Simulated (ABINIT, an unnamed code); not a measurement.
# W (Tungsten): electron-phonon coupling, part 7 of 7

How strong is the electron-phonon coupling in W (Tungsten)?

ABINIT 10.8.3; DFT PBE, scalar-relativistic, plane waves, PseudoDojo norm-conserving pseudopotentials.

So far, electron-phonon coupling constant: step 10 (coupling on the Fermi surface) 0.291; step 11 (integration Gaussian, broadening 0.005 Ha) 0.260; step 12 (integration Gaussian, broadening 0.01 Ha) 0.388. Also logarithmic mean frequency weighted by the coupling (K): step 10 219; step 11 220; step 12 219.

### Step 14. The same in the unnamed code

A second program on the same cell, potentials, cutoff and meshes tests the implementation of the phonon response, not its convergence. Its couplings are summed in its own way.

This step: DFT PBE, scalar-relativistic, plane waves, PseudoDojo norm-conserving pseudopotentials (unnamed code).

Input file input.yaml:

```yaml
crystal:
  lattice:
    - [-1.5921162351, 1.5921162351, 1.5921162351]
    - [1.5921162351, -1.5921162351, 1.5921162351]
    - [1.5921162351, 1.5921162351, -1.5921162351]
  atoms:
    - { symbol: W, position: [0.0, 0.0, 0.0] }
kpoints:
  mp_grid: { grid: [12, 12, 12] }
hamiltonian:
  xc: pbe
  pseudopotentials: { kind: nc, accuracy: standard }
scf:
  occupations: { method: gaussian, width: 0.27211 }
output:
  eigenvalues: true
basis:
  ecutwfc: 843.553
phonons:
  method: dfpt
  qmesh: [6, 6, 6]
  temperatures: { t_max: 1000, t_step: 50 }
  qpath:
    path:
      - [[0.0, 0.0, 0.0], [0.5, -0.5, 0.5], [0.0, 0.0, 0.5], [0.0, 0.0, 0.0], [0.25, 0.25, 0.25], [0.5, -0.5, 0.5]]
      - [[0.25, 0.25, 0.25], [0.0, 0.0, 0.5]]
    npoints: 10
  electrical_resistivity: { temperatures: [77, 300], mesh: [24, 24, 24] }
```

Launch:

```bash
> dft run input.yaml --threads 16 --pin off --max-ram 32768MiB --backend cpu --events-out ev --progress --plain --runs-dir out
```

Numbers of over 12 decimals in the logs are rounded to 6 here.

What it wrote:

```text
Warning: basis.ecutwfc = 843.553 eV is below the records' recommended 1006.821291 eV, and the density's cutoff is lower with it unless basis.ecutrho_ratio is high enough to keep the records' density cutoff: compare with a run at a higher cutoff
Engine: dft, aarch64-unknown-linux-gnu
Pseudopotentials: kind: nc
Pseudopotential: W, nc, valence charge 14, recommended cutoff 1006.821291 eV (normal), W.nc.paw (PseudoDojo's, or run here from an input of PseudoDojo's; its table is named by hamiltonian.pseudopotentials.accuracy)
Functional definition: PBE
  parameter kappa = 0.804
  parameter beta = 0.066725
  exchange = pbe_x(kappa = kappa, mu = beta*pi^2/3)
  correlation = pbe_c(beta = beta)
Crystal: 1 atoms, lattice volume = 16.143 Å³
Basis set: ecut = 843.553 eV, 935 PW (Γ), exchange–correlation on 54×54×54 points (8 copies of the dense FFT grid, shifted against one another)
Bands: 11, of which v1, the nominal top of the filled ones, is band 7 counted from 1 (6 counted from 0)
Symmetry: 48 space group operations
k-points: 72 of 1728
Non-local potential: W, projectors of the file, l = 0: 2, l = 1: 2, l = 2: 2, l = 3: 2
Initial density: superposition of atomic densities (chi_scale 0.1, normalization cell)
Initial wavefunctions: pseudopotential atomic-orbital guess
Functional: x = pbe(κ = 0.804, μ = 0.219515), c = pbe(β = 0.066725)
SCF iter   1: F=—  HF=-2064.254340 eV  |F-HF|=—  |Δ(HF+E_count)|=         —  Δρ=6.40e-2  dr2=5.42e-1  ethr=3.10e-3  ⟨swp⟩=6.0  Hψ=5591  notcnv=0
preconditioner: auto → none  [metal: Δε(μ)=0.033 eV  Ē_g=9.077 eV  σ=0.272 eV  W_gap=0.07  n_scr=0 (ndim 8)  ℏωp=22.6 eV  f_vac=0.000  D(μ)=0.37/eV (n_scr^D=0)]
SCF iter   2: F=—  HF=-2064.075122 eV  |F-HF|=—  |Δ(HF+E_count)|=   1.79e-1  Δρ=2.44e-2  dr2=3.81e-2  ethr=3.10e-3  ⟨swp⟩=2.8  Hψ=1966  notcnv=0  defer=6
SCF iter   3: F=—  HF=-2064.072562 eV  |F-HF|=—  |Δ(HF+E_count)|=   2.56e-3  Δρ=7.36e-3  dr2=2.57e-3  ethr=2.72e-4  ⟨swp⟩=1.9  Hψ=975  notcnv=0  defer=6
SCF iter   4: F=—  HF=-2064.072908 eV  |F-HF|=—  |Δ(HF+E_count)|=   3.46e-4  Δρ=2.78e-4  dr2=2.31e-6  ethr=1.84e-5  ⟨swp⟩=1.0  Hψ=786  notcnv=0  defer=6
SCF iter   5: F=—  HF=-2064.072929 eV  |F-HF|=—  |Δ(HF+E_count)|=   2.04e-5  Δρ=1.37e-4  dr2=3.53e-7  ethr=1.65e-8  ⟨swp⟩=3.2  Hψ=1692  notcnv=0  defer=6
SCF iter   6: F=—  HF=-2064.072929 eV  |F-HF|=—  |Δ(HF+E_count)|=   3.54e-7  Δρ=4.29e-5  dr2=5.57e-8  ethr=2.52e-9  ⟨swp⟩=2.0  Hψ=1177  notcnv=0  defer=6
SCF iter   7: F=—  HF=-2064.072929 eV  |F-HF|=—  |Δ(HF+E_count)|=   1.91e-8  Δρ=1.35e-5  dr2=4.77e-9  ethr=3.98e-10  ⟨swp⟩=2.2  Hψ=1216  notcnv=0  defer=6
SCF iter   8: F=—  HF=-2064.072929 eV  |F-HF|=—  |Δ(HF+E_count)|=   1.73e-9  Δρ=1.57e-6  dr2=7.04e-11  ethr=3.40e-11  ⟨swp⟩=2.6  Hψ=1304  notcnv=0  defer=6
SCF iter   9: F=-2064.072929 eV  HF=-2064.072929 eV  |F-HF|=0.00e0  |Δ(HF+E_count)|=  2.64e-11  Δρ=5.67e-8  dr2=1.55e-13  ethr=1.00e-12  ⟨swp⟩=8.2  Hψ=4679  notcnv=0
SCF 1 converged in 9 iterations: F = -2064.072929 eV  dr2 = 1.55e-13
NSCF: frozen V_eff on 72 k-points
WARN: eigensolver did not converge in 15 slots of this pass, the one above among them; of largest residual over every band (k=1): 1 band(s) unlocked (lowest unlocked band 10, counted from 0; max residual 8.36e-3 eV among the unlocked bands, 8.36e-3 eV over every band); of lowest unlocked band (k=1): band 10
NSCF: frozen V_eff on 163 k-points
DFPT response loops at q = (0, 0, 0) (fractional): preconditioner auto → Kerker (q_TF=auto, 2.664 Å⁻¹) (partly filled bands, converged f_vac=0.000); β = 1.00, the filter's whole step (`scf.mixing.beta` (0.50) is not read by the response loops under this deck's `scf.mixing.preconditioner`; to damp them name `kerker` or `kerker_dos`, under which they read `scf.mixing.beta`, and type it under 1.00, their step now; both keys bind the ground state too); Broyden in place of MSR1
NSCF: frozen V_eff on 1872 k-points
DFPT response loops at q = (0, 0, 0.166667) (fractional): mixed as the last ones told, above
NSCF: frozen V_eff on 1872 k-points
DFPT response loops at q = (0, 0, 0.333333) (fractional): mixed as the last ones told, above
NSCF: frozen V_eff on 952 k-points
DFPT response loops at q = (0, 0, -0.5) (fractional): mixed as the last ones told, above
NSCF: frozen V_eff on 3456 k-points
DFPT response loops at q = (0, 0.166667, 0.166667) (fractional): mixed as the last ones told, above
NSCF: frozen V_eff on 3456 k-points
DFPT response loops at q = (0, 0.166667, 0.333333) (fractional): mixed as the last ones told, above
NSCF: frozen V_eff on 1872 k-points
DFPT response loops at q = (0, 0.333333, 0.333333) (fractional): mixed as the last ones told, above
NSCF: frozen V_eff on 1872 k-points
DFPT response loops at q = (0.166667, 0.166667, 0.166667) (fractional): mixed as the last ones told, above
NSCF: frozen V_eff on 1752 k-points
DFPT response loops at q = (0.166667, 0.166667, 0.333333) (fractional): mixed as the last ones told, above
NSCF: frozen V_eff on 1020 k-points
DFPT response loops at q = (0.166667, 0.166667, -0.166667) (fractional): mixed as the last ones told, above
NSCF: frozen V_eff on 1872 k-points
DFPT response loops at q = (0.166667, 0.333333, -0.333333) (fractional): mixed as the last ones told, above
NSCF: frozen V_eff on 1872 k-points
DFPT response loops at q = (0.166667, -0.5, -0.5) (fractional): mixed as the last ones told, above
NSCF: frozen V_eff on 3456 k-points
DFPT response loops at q = (0.166667, -0.5, -0.333333) (fractional): mixed as the last ones told, above
NSCF: frozen V_eff on 1020 k-points
DFPT response loops at q = (0.333333, 0.333333, -0.333333) (fractional): mixed as the last ones told, above
NSCF: frozen V_eff on 1872 k-points
DFPT response loops at q = (0.333333, -0.5, -0.5) (fractional): mixed as the last ones told, above
NSCF: frozen V_eff on 326 k-points
DFPT response loops at q = (-0.5, -0.5, -0.5) (fractional): mixed as the last ones told, above
SCF iter   1: F=—  HF=-2064.254340 eV  |F-HF|=—  |Δ(HF+E_count)|=         —  Δρ=6.40e-2  dr2=5.42e-1  ethr=3.10e-3  ⟨swp⟩=6.0  Hψ=5591  notcnv=0
SCF iter   2: F=—  HF=-2064.075122 eV  |F-HF|=—  |Δ(HF+E_count)|=   1.79e-1  Δρ=2.44e-2  dr2=3.81e-2  ethr=3.10e-3  ⟨swp⟩=2.8  Hψ=1966  notcnv=0  defer=6
SCF iter   3: F=—  HF=-2064.072562 eV  |F-HF|=—  |Δ(HF+E_count)|=   2.56e-3  Δρ=7.36e-3  dr2=2.57e-3  ethr=2.72e-4  ⟨swp⟩=1.9  Hψ=975  notcnv=0  defer=6
SCF iter   4: F=—  HF=-2064.072908 eV  |F-HF|=—  |Δ(HF+E_count)|=   3.46e-4  Δρ=2.78e-4  dr2=2.31e-6  ethr=1.84e-5  ⟨swp⟩=1.0  Hψ=786  notcnv=0  defer=6
[...]
E_ewald      = -1612.809320
  E_smearing   = -0.017806  (= −TS)
  E_closure    = -0.000000  (closes the sum)
  Σ components = -2064.072929   (vs F -2064.072929, Δ=0.00e0)
--- Band table (eV; the first three rows and the last of 72) ---
  k-point 0: bands = [... 3 lower, -15.7162, 12.5438, 20.8804, 20.8804, 20.8804, 24.2961, 24.2961, 36.5383]
  k-point 1: bands = [... 3 lower, -15.7166, 12.8702, 20.6860, 20.8310, 21.1976, 24.0058, 24.3013, 36.8027]
  k-point 2: bands = [... 3 lower, -15.7177, 13.7653, 20.1964, 20.5862, 22.1252, 23.6194, 24.3469, 37.2356]
  k-point 71: bands = [... 3 lower, -16.5667, 16.3977, 16.3977, 27.1153, 27.1153, 27.1153, 30.1718, 30.1718]
--- Phonons (Γ-DFPT): 1 representative perturbation + reference (Σ response iterations 4) ---
  ASR residual: 1.029e-4 → 0.000e0 eV/Å²; symmetrization residual: 4.066e-20 eV/Å²
  ASR residual per site (eV/Å²): 1.03e-4
  Γ frequencies (cm⁻¹): 0.00 0.00 0.00
--- Phonons (arbitrary-q DFPT): 16 irreducible q on the 6×6×6 mesh ---
  q = [0.0000, 0.0000, 0.0000] (star 1, of the zone-centre solve; hermiticity 3.19e-24, symmetrization 1.05e-15): -0.00 -0.00 -0.00
  q = [0.0000, 0.0000, 0.1667] (star 12, 2 solved perturbations in 1446 linear systems a pass and spin channel, the states on 936 of 1728 k-point pairs; hermiticity 9.20e-14, symmetrization 2.52e-13, the responses' own estimated error 2.7e-7 eV/Å²): 66.72 68.91 117.39
  q = [0.0000, 0.0000, 0.3333] (star 12, 2 solved perturbations in 1446 linear systems a pass and spin channel, the states on 936 of 1728 k-point pairs; hermiticity 2.88e-14, symmetrization 7.98e-14): 122.31 123.16 188.55
  q = [0.0000, 0.0000, -0.5000] (star 6, 2 solved perturbations in 756 linear systems a pass and spin channel, the states on 476 of 1728 k-point pairs; hermiticity 1.87e-14, symmetrization 7.40e-14): 124.76 147.06 216.51
  q = [0.0000, 0.1667, 0.1667] (star 24, 2 solved perturbations in 2664 linear systems a pass and spin channel, the states on 1728 of 1728 k-point pairs; hermiticity 1.56e-9, symmetrization 5.81e-14): 111.46 118.40 170.38
  q = [0.0000, 0.1667, 0.3333] (star 48, 3 solved perturbations on 1728 of 1728 k-point pairs: no pair is spared here; hermiticity 2.61e-9, symmetrization 3.91e-16): 146.65 156.73 198.97
  q = [0.0000, 0.3333, 0.3333] (star 8, 1 solved perturbation on 936 of 1728 k-point pairs; hermiticity 3.16e-14, symmetrization 1.05e-13): 162.05 186.58 186.58
  q = [0.1667, 0.1667, 0.1667] (star 8, 1 solved perturbation on 936 of 1728 k-point pairs; hermiticity 8.14e-14, symmetrization 1.23e-13): 151.21 151.21 186.66
  q = [0.1667, 0.1667, 0.3333] (star 12, 2 solved perturbations in 1386 linear systems a pass and spin channel, the states on 876 of 1728 k-point pairs; hermiticity 1.98e-13, symmetrization 8.98e-14): 159.96 173.85 192.26
  q = [0.1667, 0.1667, -0.1667] (star 6, 2 solved perturbations in 804 linear systems a pass and spin channel, the states on 510 of 1728 k-point pairs; hermiticity 2.89e-14, symmetrization 1.35e-13): 93.46 93.46 158.14
  q = [0.1667, 0.3333, -0.3333] (star 24, 3 solved perturbations on 936 of 1728 k-point pairs; hermiticity 3.96e-9, symmetrization 5.03e-14): 133.31 137.19 198.82
  q = [0.1667, -0.5000, -0.5000] (star 12, 2 solved perturbations in 1446 linear systems a pass and spin channel, the states on 936 of 1728 k-point pairs; hermiticity 3.16e-14, symmetrization 6.97e-14): 140.61 170.72 207.88
  q = [0.1667, -0.5000, -0.3333] (star 24, 2 solved perturbations in 2664 linear systems a pass and spin channel, the states on 1728 of 1728 k-point pairs; hermiticity 9.85e-10, symmetrization 4.88e-14): 159.34 169.32 200.65
  q = [0.3333, 0.3333, -0.3333] (star 6, 2 solved perturbations in 804 linear systems a pass and spin channel, the states on 510 of 1728 k-point pairs; hermiticity 3.59e-14, symmetrization 4.52e-14): 146.97 146.97 209.64
  q = [0.3333, -0.5000, -0.5000] (star 12, 2 solved perturbations in 1446 linear systems a pass and spin channel, the states on 936 of 1728 k-point pairs; hermiticity 4.76e-14, symmetrization 5.59e-14): 158.47 183.18 186.34
  q = [-0.5000, -0.5000, -0.5000] (star 1, 1 solved perturbation on 163 of 1728 k-point pairs; hermiticity 1.54e-14, symmetrization 1.12e-13): 176.14 176.14 176.14
  sum rule: each row above includes the acoustic sum rule's correction from the zone centre's row sums; it moved no ω² by more than (0.39 cm⁻¹)²
  mesh force constants: q→R imaginary residual 0.00e0; ASR residual 1.029e-4 → 0.000e0 eV/Å²; symmetrization residual 2.132e-14 eV/Å²
  interpolated dispersion: 62 rows × 3 modes
  density of states and harmonic sums: on the 30×30×30 q-mesh, interpolated from the force constants of a 6×6×6 supercell (no non-analytic term)
  largest difference from the sums on the solved wave vectors: F 4.06e-3 eV, S 5.25e-6 and C_V 1.20e-6 eV/K
  zero-point energy: 0.029162 eV/cell   skipped modes (ω ≤ 0): 3   left out of the sums: 3.70e-5 of the cell's modes: C_V's classical limit lies that fraction below 3 k_B per atom; for a crystal, a wire or a layer, F and S can be off by more, and a phonons.interpolated_qmesh denser along its periods is the remedy for the sampling
--- Electrical resistivity: potentials and phonons of a 6×6×6 supercell ---
  scattering by harmonic phonons alone, with no dipole-dipole term; scattering by other electrons, impurities, surfaces and spin disorder is left out, and so is spin–orbit coupling
  the resistivity is that of a variational response, whose dependence on the energy is improved iteratively
  at the Fermi level of each mesh (of a tensor a third of its trace):
           mesh   spin    states/(eV spin)  plasma energy (eV)         λ      λ_tr    ħω_log (meV)
       24×24×24                     0.2189              7.3758    0.2927    0.2884          18.574
       12×12×12                     0.2329              7.3689    0.3124    0.3084          18.724
          6×6×6                     0.2038              6.6074    0.3062    0.2905          18.837
  resistivity on the deck's mesh, µΩ·cm:
     T (K)       trace/3  mesh converged            xx            yy            zz    lowest order   relaxation time
     77.00     6.9151e-1              no     6.9151e-1     6.9151e-1     6.9151e-1       8.4559e-1         7.4208e-1
    300.00      5.6987e0              no      5.6987e0      5.6987e0      5.6987e0        6.0610e0          5.9854e0
  mean free path at 77 K (of a tensor a third of its trace): 149 nm by what each carries, 123 by the Fermi surface alone
  Hall coefficient in a weak field at 77 K (a third of the trace): 1.358e-10 m³/C (as a tensor it moves by 3.4 % between the two finest meshes); by each state's relaxation time: 1.507e-10 m³/C; by a constant relaxation time: 3.458e-11 m³/C
  mean free path at 300 K (of a tensor a third of its trace): 16.8 nm by what each carries, 14.9 by the Fermi surface alone
  Hall coefficient in a weak field at 300 K (a third of the trace): 1.501e-10 m³/C (as a tensor it moves by 2.1 % between the two finest meshes); by each state's relaxation time: 1.535e-10 m³/C; by a constant relaxation time: 3.634e-11 m³/C
  the resistivity times a path that all electrons share, by the Fermi surface of the deck's mesh alone (a third of the trace): 8.498e-16 Ω·m²
  not converged in the mesh (λ; λ_tr; the resistivity at 77 K by 6.07 %; the resistivity at 300 K by 8.63 %): between neighbouring meshes, the two finest first, λ moves by 6.74 % and 1.97 %, λ_tr by 6.93 % and 5.79 % and the resistivity by up to 8.63 % and 20.40 %; an estimate, no bound, puts it up to 6.3e-7 % above the Boltzmann equation's exact value after up to 5 iterations (at most 30 are made, fewer where the estimate is under 1.0e-6 % of each spin channel's own resistivity)
  vibrations of 216 cells: unjudged by the run; compare a larger repeat
  the changes of the potential over all sites missed a rigid shift's by 0.00 % (the site terms' by 0.00 %)
  at the force constants' own smearing the fine mesh and the k-points of their solves give squared frequencies that differ by 8.1 % of the larger at the most, at (0.3333, -0.5, -0.5)
[key lines of the parts left out:]
SCF converged after 9 iterations
Free energy (F): -2064.072929 eV
Fermi energy:    22.004309 eV
```

The job ended after 3.9 min (16 threads of Arm Neoverse V2, shared host; peak memory 8.8 GiB).

Numbers from this step:

- sum-rule residual before enforcement: 1.03e-4 eV/Å²
- mean frequency: 156.8 cm⁻¹
- Debye temperature (second moment): 298 K
- logarithmic mean frequency: 151.9 cm⁻¹
- electron-phonon coupling constant: 0.2927
- logarithmic mean frequency weighted by the coupling: 215.5 K
- lowest mode on the q mesh (acoustic ones at the zone centre apart): 66.72 cm⁻¹
- vibrational entropy at 300 K: 33.46 J/(mol atoms K)

The alpha^2 F has structure finer than the step of the table below, so its rows give means over 1 meV, whole bins alone (the curve runs from 0.052 to 26.7 meV). Peaks (meV: height): 20.2: 0.370, 25.3: 0.471.

Alpha^2 F against phonon energy; means over each step:

| phonon energy (meV) | alpha^2 F |
| --- | --- |
| 1 | 1.4e-5 |
| 2 | 3.1e-4 |
| 3 | 9.6e-4 |
| 4 | 0.00174 |
| 5 | 0.00264 |
| 6 | 0.00362 |
| 7 | 0.00468 |
| 8 | 0.00586 |
| 9 | 0.00740 |
| 10 | 0.00980 |
| 11 | 0.0133 |
| 12 | 0.0192 |
| 13 | 0.0291 |
| 14 | 0.0441 |
| 15 | 0.0654 |
| 16 | 0.139 |
| 17 | 0.272 |
| 18 | 0.326 |
| 19 | 0.349 |
| 20 | 0.353 |
| 21 | 0.253 |
| 22 | 0.156 |
| 23 | 0.129 |
| 24 | 0.226 |
| 25 | 0.319 |
| 26 | 0.0726 |

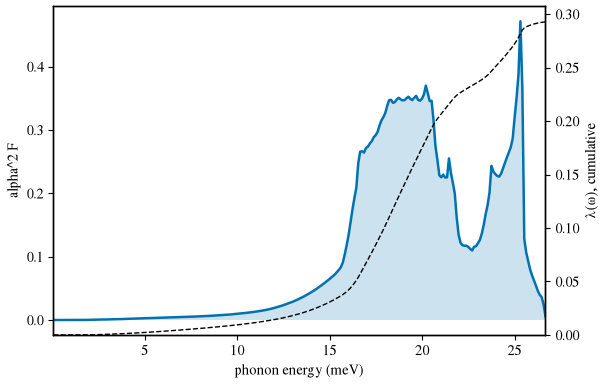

Alpha^2 F, plotted against phonon energy. The dashed line is the running λ.

### Step 15. Side by side: ABINIT PseudoDojo and the unnamed code, PseudoDojo

Numbers from this step:

* root-mean-square difference: 0.02 cm⁻¹
* largest difference: 0.04 cm⁻¹
* root-mean-square difference on the path: 0 cm⁻¹
* largest difference on the path: 0.1 cm⁻¹

The two runs side by side. Further quantities:

| quantity | ABINIT PseudoDojo | unnamed code, PseudoDojo |
| --- | --- | --- |
| λ | 0.2907 | 0.293 |
| ω_log (K) | 218.6 | 215.5 |

The interpolated bands of the two lie on top of each other.

At the solved wavevectors the largest difference (acoustic modes at Γ apart) is 0.02 % of the highest mode.

### Step 16. Summary of results

* space group after relaxation: Im-3m
* volume per atom: 16.1 Å³
* q mesh: 6×6×6
* lowest mode on the q mesh (acoustic ones at the zone centre apart): 66.8 cm⁻¹
* zero-point energy per atom: 29.2 meV
* heat capacity at 300 K: 23.8 J/(mol atoms K)
* vibrational entropy at 300 K: 33.4 J/(mol atoms K)
* electron-phonon coupling constant: 0.291
* logarithmic mean frequency weighted by the coupling: 218.6 K
* density of states at the Fermi level: 0.396 states/eV/cell
* imaginary modes on the q mesh: none
* largest difference from the unnamed code, PseudoDojo: 0.04 cm⁻¹

These meshes don't fix the electron-phonon coupling of W (Tungsten): λ on the q mesh runs from 0.26 to 0.39 with the way of summing, weak coupling throughout. W (Tungsten) is dynamically stable on the 6×6×6 mesh; its spectrum reaches 217 cm⁻¹. λ is 0.29 by tetrahedra on the dense mesh and 0.29 by the unnamed code's sums without a broadening; neither is converged in the meshes. ABINIT PseudoDojo and the unnamed code, PseudoDojo agree to 0.04 cm⁻¹ (0.02 % of the highest mode compared) on all solved modes but the acoustic ones at Γ. These are harmonic frequencies at zero temperature: anharmonic shifts and linewidths and thermal expansion are left out. Spin-orbit coupling is left out, which can matter for the heavy elements here. In a metal the frequencies hang on the k mesh and the smearing, most of all near Kohn anomalies. The unnamed code warns that the cutoff lies 16 % under the one recommended for these files; agreement at one cutoff is not convergence.

[Host names and launcher messages were left out of these logs when they were recorded.]

[Logs are printed without paths, hosts, clocks, repeated set-up lines and the standing remarks that a program may print on its own settings, such as how far it seeks lower states.]

[Hosts, paths, dates, database ids (printed as entryN), source tags and the programs' standing remarks are cut or masked in the printed files.]
